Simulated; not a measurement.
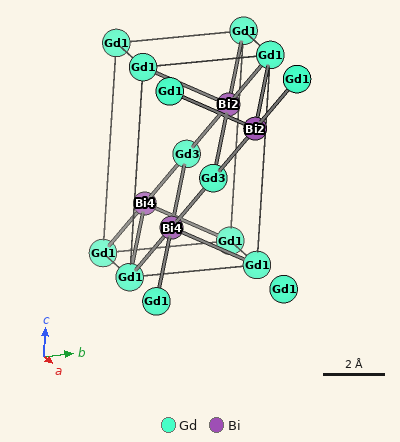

Fig. 1: The structure as given in the input (ball-and-stick view of the reduced cell, repeated 2 × 1 × 1, seen slightly off an axis; atoms are numbered from 1 in the order of the input). Near neighbours in the crystal (not all of them lie inside the picture): Gd has 6 Bi at 3.20 Å; Bi has 6 Gd at 3.20 Å.

**What a change does: single-point calculation on GdBi**

System: GdBi (Fm-3m, 4 atoms in the cell).
Method of run A: DFT PBE+U, scalar-relativistic, plane waves, PAW, Ueff = 6 eV on Gd f, spin-polarised.

The structure derives from a Materials Project entry. Text and figures count atoms from 1; the logs count them from 0 in places.

### Input, run A
```yaml
crystal:
  lattice:
    - [-3.1984019428, -3.1984019428, 6.3968038856]
    - [-6.3968038856, -3.1984019428, 3.1984019428]
    - [-3.1984019428, -6.3968038856, 3.1984019428]
  atoms:
    - { symbol: Gd, position: [0.0, 0.0, 0.0], spin: 7.0 }
    - { symbol: Bi, position: [1.25, -0.75, -0.75] }
    - { symbol: Gd, position: [0.5, 0.5, 0.5], spin: -7.0 }
    - { symbol: Bi, position: [1.75, -0.25, -0.25] }
basis:
  ecutwfc: 420
  ecutrho_ratio: 4
kpoints:
  mp_grid: { grid: [4, 4, 4] }
hamiltonian:
  xc: pbe
  hubbard: { sites: [{ species: Gd, l: f, u_eff: 6.0 }] }
scf:
  occupations: { method: gaussian, width: 0.05 }
output:
  forces: true
  stress: true
  eigenvalues: true
  populations: true
  hubbard: { sites: [{ species: Gd, l: f }] }
magnetization:
  spin_polarized: true
```

Command:
```bash
dft run input.yaml --threads 4 --pin off --max-ram 10240MiB --backend cpu --events-out ev --progress --plain --runs-dir out
```

Hardware: 4 threads of Intel Xeon @ 2.70GHz, 189 GiB of memory available, shared host.

### Output, shortened to warnings, some set-up lines, iterations and results (run A)
```
Basis set: ecut = 420 eV, 2503 PW (Γ), FFT grids on a1−a3, a2−a3, a3, exchange–correlation on 64×64×108 points (8 copies of the dense FFT grid, shifted against one another)
Symmetry: 12 space group operations
k-points: 13 of 64
Initial density: superposition of atomic densities (chi_scale 0.1, normalization cell, long waves kept (reshape's long-wave potential 0.00 eV rms))
[...]
SCF iter   1: F=—  HF=-43460.056908 eV  |F-HF|=—  |Δ(HF+E_count)|=         —  Δρ=2.63e-2 (↑2.63e-2 ↓2.63e-2)  dr2=2.34e0  dr2_m=4.62e-1  M=0.000 μB ∫|m|=14.295 μB  β_m=0.30  …
SCF iter   2: F=—  HF=-43459.635109 eV  |F-HF|=—  |Δ(HF+E_count)|=   4.22e-1  Δρ=2.05e-2 (↑2.05e-2 ↓2.05e-2)  dr2=6.86e-1  dr2_m=3.36e-1  M=0.000 μB ∫|m|=14.368 μB  β_m=0.57  …
SCF iter   3: F=—  HF=-43460.598324 eV  |F-HF|=—  |Δ(HF+E_count)|=   9.63e-1  Δρ=9.02e-3 (↑9.02e-3 ↓9.02e-3)  dr2=3.10e-2  dr2_m=8.35e-2  M=0.000 μB ∫|m|=14.527 μB  β_m=0.70  …
SCF iter   4: F=—  HF=-43460.834410 eV  |F-HF|=—  |Δ(HF+E_count)|=   2.36e-1  Δρ=1.40e-3 (↑1.40e-3 ↓1.40e-3)  dr2=6.38e-3  dr2_m=4.52e-4  M=0.000 μB ∫|m|=14.586 μB  β_m=0.68  …
SCF iter   5: F=—  HF=-43460.832010 eV  |F-HF|=—  |Δ(HF+E_count)|=   2.40e-3  Δρ=4.17e-4 (↑4.17e-4 ↓4.17e-4)  dr2=5.82e-4  dr2_m=2.08e-5  M=0.000 μB ∫|m|=14.593 μB  β_m=0.79  …
SCF iter   6: F=—  HF=-43460.832132 eV  |F-HF|=—  |Δ(HF+E_count)|=   1.22e-4  Δρ=9.13e-5 (↑9.13e-5 ↓9.13e-5)  dr2=2.38e-5  dr2_m=3.26e-6  M=0.000 μB ∫|m|=14.599 μB  β_m=0.90  …
SCF iter   7: F=—  HF=-43460.832162 eV  |F-HF|=—  |Δ(HF+E_count)|=   2.99e-5  Δρ=4.51e-5 (↑4.51e-5 ↓4.51e-5)  dr2=6.31e-6  dr2_m=9.17e-7  M=0.000 μB ∫|m|=14.601 μB  β_m=0.90  …
SCF iter   8: F=—  HF=-43460.832167 eV  |F-HF|=—  |Δ(HF+E_count)|=   4.90e-6  Δρ=6.60e-6 (↑6.60e-6 ↓6.60e-6)  dr2=2.07e-7  dr2_m=2.20e-8  M=0.000 μB ∫|m|=14.601 μB  β_m=0.95  …
SCF iter   9: F=-43460.832167 eV  HF=-43460.832167 eV  |F-HF|=7.25e-9  |Δ(HF+E_count)|=   1.68e-7  Δρ=1.70e-6 (↑1.70e-6 ↓1.70e-6)  dr2=7.65e-9  dr2_m=1.75e-9  M=0.000 μB …
SCF 1 converged in 9 iterations: F = -43460.832167 eV  dr2 = 7.65e-9
SCF converged after 9 iterations
Magnetization: 0.0000 μB (33.0000 up, 33.0000 down)
Absolute magnetization: 14.6011 μB (∫|ρ↑−ρ↓|, with the PAW one-centre terms)
Spin contamination: 7.0554 ħ² per cell (⟨S²⟩ above its minimum at these occupations)
Per-site moments (μB) at R_I (Å): [(7.117974130542892, 1.3193408014049999), (1.068953488381576e-15, 1.3193408014049999), (-7.117974130542892, 1.3193408014049999), (-9.937957941304673e-16, 1.3193408014049999)]
Free energy (F): -43460.832167 eV
Harris-Foulkes:  -43460.832167 eV  (|F-HF|=7.25e-9)
Internal energy: -43460.832164 eV  (E = F + TS)
E sigma→0 (E₀):  -43460.832166 eV
Entropy (-TS):   -0.000003 eV (-0.001 meV/atom)
Fermi energy:    11.485462 eV
--- Per-component energies (eV) ---
  E_band       = -311.714263
  E_kinetic    = 1415.864695
  E_local      = -7357.347658  (includes V_loc(G=0)·N_el)
  E_nonlocal   = 1684.937967
  E_hartree    = 2778.832177
  E_xc         = -769.782144
  E_vxc        = -795.826681  (∫ρ·V_xc dr)
  E_hubbard    = 0.134711  (on-site DFT+U / exact-exchange correction)
  E_vhub       = -41.839654  (the Hubbard potential's part of the band-sum identity)
  E_paw        = -34222.675579  (= ΣΔE_a)
  E_vpaw       = -775.170881  (= ΣTr[D̂ρ^β])
  E_aug_tail   = -0.000877  (compensation charges beyond the density's cutoff)
  E_ewald      = -6990.795457
  E_smearing   = -0.000003  (= −TS)
  E_closure    = -0.000000  (closes the sum)
  Σ components = -43460.832167   (vs F -43460.832167, Δ=0.00e0)
--- Forces (eV/Å), atoms counted from 1 ---
  atom   1  Gd    -0.00000000     0.00000000    -0.00000000
  atom   2  Bi     0.00000000     0.00000000    -0.00000000
  atom   3  Gd     0.00000000     0.00000000     0.00000000
  atom   4  Bi    -0.00000000    -0.00000000     0.00000000
  max |Σ_I F_I| component: 2.02e-28 eV/Å
--- Stress (GPa, compression-positive) ---
        0.186186      -0.169007       0.169007
       -0.169007       0.186186       0.169007
        0.169007       0.169007       0.186186
  P = ⅓ Tr σ = 0.1862 GPa (1.862 kbar)
Occupation matrices written to [file]
--- Löwdin populations: 4 sites ---
  site symbol       q [e]    m [muB]
     0     Gd     17.5152     7.2436
     1     Bi     15.4432     0.0000
     2     Gd     17.5152    -7.2436
     3     Bi     15.4432     0.0000
  spilling = 0.001259 (of n_electrons = 66.000000)
--- Occupation matrices: 2 shells (run DFT+U table (all-electron-ortho-atomic); ε = 1.42e-3) ---
  Gd0 f_4F: site group Oh (m-3m); on the run's cell D3d (-3m)
  Gd0 f_4F up     Tr n = 6.9978  λ = 1.000 1.000 1.000 1.000 1.000 1.000 1.000  [7× z3 0.14 (T1u 0.43) T1u(0.43)/Eu(0.57)]
[...]
```

Run B used a changed input.

### The two runs side by side

| quantity | run A | run B |
| --- | --- | --- |
| outcome | converged | converged |
| free energy per atom (eV) | −10865.2080 | −10865.2011 |
| gap on the mesh (eV) | 0.00 | 0.00 |
| net moment of the cell (μB) | 0.00 | 14.03 |
| absolute moment of the cell (μB) | 14.60 | 14.42 |
| pressure (GPa) | 0.19 | 0.15 |
| largest force (eV/Å) | 0.000 | 0.000 |
| SCF iterations | 9 | 10 |
| irreducible k-points | 13 | 13 |
| plane waves at Γ | 2503 | 2503 |
| wall time (shared host) | 5.7 s | 8.2 s |

Which change of the input explains these differences?

The change (lines with − go, lines with + come):
```diff
-    - { symbol: Gd, position: [0.5, 0.5, 0.5], spin: -7.0 }
+    - { symbol: Gd, position: [0.5, 0.5, 0.5], spin: 7.0 }
```

With the same functional and potentials, run B lies 6.9 meV per atom higher. The net moment of the cell goes from 0.00 to 14.03 μB. The SCF takes 10 iterations against 9. On the same kind of shared host run B took about 1.4 times as long.

### Output, shortened to warnings, some set-up lines, iterations and results (run B)
```
Basis set: ecut = 420 eV, 2503 PW (Γ), FFT grids on a1−a3, a2−a3, a3, exchange–correlation on 64×64×108 points (8 copies of the dense FFT grid, shifted against one another)
Symmetry: 24 space group operations
k-points: 13 of 64
Initial density: superposition of atomic densities (chi_scale 0.1, normalization cell, long waves kept (reshape's long-wave potential 0.00 eV rms))
[...]
SCF iter   1: F=—  HF=-43460.032403 eV  |F-HF|=—  |Δ(HF+E_count)|=         —  Δρ=2.75e-2 (↑2.75e-2 ↓2.48e-2)  dr2=2.33e0  dr2_m=4.56e-1  M=14.001 μB ∫|m|=14.216 μB  β_m=0.30  …
SCF iter   2: F=—  HF=-43459.625362 eV  |F-HF|=—  |Δ(HF+E_count)|=   4.07e-1  Δρ=2.31e-2 (↑1.70e-2 ↓2.31e-2)  dr2=6.78e-1  dr2_m=3.29e-1  M=14.003 μB ∫|m|=14.284 μB  β_m=0.57 …
SCF iter   3: F=—  HF=-43460.549430 eV  |F-HF|=—  |Δ(HF+E_count)|=   9.24e-1  Δρ=1.13e-2 (↑6.69e-3 ↓1.13e-2)  dr2=7.07e-2  dr2_m=8.29e-2  M=14.013 μB ∫|m|=14.387 μB  β_m=0.76 …
SCF iter   4: F=—  HF=-43460.808165 eV  |F-HF|=—  |Δ(HF+E_count)|=   2.59e-1  Δρ=3.79e-3 (↑1.95e-3 ↓3.79e-3)  dr2=5.24e-2  dr2_m=1.28e-3  M=14.012 μB ∫|m|=14.407 μB  β_m=0.78 …
SCF iter   5: F=—  HF=-43460.805181 eV  |F-HF|=—  |Δ(HF+E_count)|=   2.98e-3  Δρ=1.26e-3 (↑6.81e-4 ↓1.26e-3)  dr2=6.73e-3  dr2_m=1.58e-4  M=14.020 μB ∫|m|=14.412 μB  β_m=0.85 …
SCF iter   6: F=—  HF=-43460.804362 eV  |F-HF|=—  |Δ(HF+E_count)|=   8.19e-4  Δρ=2.39e-4 (↑1.72e-4 ↓2.39e-4)  dr2=2.07e-4  dr2_m=1.13e-5  M=14.026 μB ∫|m|=14.416 μB  β_m=0.92 …
SCF iter   7: F=—  HF=-43460.804402 eV  |F-HF|=—  |Δ(HF+E_count)|=   4.07e-5  Δρ=1.15e-4 (↑2.60e-5 ↓1.15e-4)  dr2=1.49e-5  dr2_m=3.62e-6  M=14.027 μB ∫|m|=14.417 μB  β_m=0.92 …
SCF iter   8: F=—  HF=-43460.804420 eV  |F-HF|=—  |Δ(HF+E_count)|=   1.72e-5  Δρ=1.24e-5 (↑1.09e-5 ↓1.24e-5)  dr2=6.02e-7  dr2_m=3.78e-8  M=14.027 μB ∫|m|=14.417 μB  β_m=0.96 …
SCF iter   9: F=—  HF=-43460.804420 eV  |F-HF|=—  |Δ(HF+E_count)|=   4.98e-7  Δρ=2.73e-6 (↑2.29e-6 ↓2.73e-6)  dr2=5.36e-8  dr2_m=6.30e-10  M=14.027 μB ∫|m|=14.417 μB  …
SCF iter  10: F=-43460.804420 eV  HF=-43460.804420 eV  |F-HF|=1.54e-9  |Δ(HF+E_count)|=   1.92e-8  Δρ=7.10e-7 (↑6.47e-7 ↓7.10e-7)  dr2=5.01e-9  dr2_m=1.22e-11  M=14.027 μB …
SCF 1 converged in 10 iterations: F = -43460.804420 eV  dr2 = 5.01e-9
SCF converged after 10 iterations
Magnetization: 14.0267 μB (40.0133 up, 25.9867 down)
Absolute magnetization: 14.4196 μB (∫|ρ↑−ρ↓|, with the PAW one-centre terms)
Spin contamination: 0.0304 ħ² per cell (⟨S²⟩ above its minimum at these occupations)
Per-site moments (μB) at R_I (Å): [(7.062501883741935, 1.3193408014049999), (-0.07332216077546247, 1.3193408014049999), (7.062501883741935, 1.3193408014049999), (-0.0733221607754618, 1.3193408014049999)]
Free energy (F): -43460.804420 eV
Harris-Foulkes:  -43460.804420 eV  (|F-HF|=1.54e-9)
Internal energy: -43460.803003 eV  (E = F + TS)
E sigma→0 (E₀):  -43460.803712 eV
Entropy (-TS):   -0.001417 eV (-0.354 meV/atom)
Fermi energy:    11.383448 eV
--- Per-component energies (eV) ---
  E_band       = -311.655904
  E_kinetic    = 1415.594282
  E_local      = -7357.308861  (includes V_loc(G=0)·N_el)
  E_nonlocal   = 1685.146829
  E_hartree    = 2778.809174
  E_xc         = -769.653349
  E_vxc        = -795.660704  (∫ρ·V_xc dr)
  E_hubbard    = 0.146612  (on-site DFT+U / exact-exchange correction)
  E_vhub       = -41.826877  (the Hubbard potential's part of the band-sum identity)
  E_paw        = -34222.741354  (= ΣΔE_a)
  E_vpaw       = -775.216938  (= ΣTr[D̂ρ^β])
  E_aug_tail   = -0.000877  (compensation charges beyond the density's cutoff)
  E_ewald      = -6990.795457
  E_smearing   = -0.001417  (= −TS)
  E_closure    = 0.000000  (closes the sum)
  Σ components = -43460.804420   (vs F -43460.804420, Δ=0.00e0)
--- Forces (eV/Å), atoms counted from 1 ---
  atom   1  Gd    -0.00000000    -0.00000000    -0.00000000
  atom   2  Bi     0.00000000    -0.00000000     0.00000000
  atom   3  Gd    -0.00000000    -0.00000000    -0.00000000
  atom   4  Bi     0.00000000    -0.00000000     0.00000000
  max |Σ_I F_I| component: 1.38e-25 eV/Å
--- Stress (GPa, compression-positive) ---
        0.145886      -0.166726       0.166726
       -0.166726       0.145886       0.166726
        0.166726       0.166726       0.145886
  P = ⅓ Tr σ = 0.1459 GPa (1.459 kbar)
Occupation matrices written to [file]
--- Löwdin populations: 4 sites ---
  site symbol       q [e]    m [muB]
     0     Gd     17.5160     7.1462
     1     Bi     15.4430    -0.1347
     2     Gd     17.5160     7.1462
     3     Bi     15.4430    -0.1347
  spilling = 0.001243 (of n_electrons = 66.000000)
--- Occupation matrices: 2 shells (run DFT+U table (all-electron-ortho-atomic); ε = 2.05e-4) ---
  Gd0 f_4F: site group Oh (m-3m); on the run's cell D3d (-3m)
  Gd0 f_4F up     Tr n = 6.9977  λ = 1.000 1.000 1.000 1.000 1.000 1.000 1.000  [7× z3 0.14 (T1u 0.43) T1u(0.43)/Eu(0.57)]
[...]
```

For both runs: DFT+U on an f shell has many self-consistent states, and spin–orbit coupling is left out here.
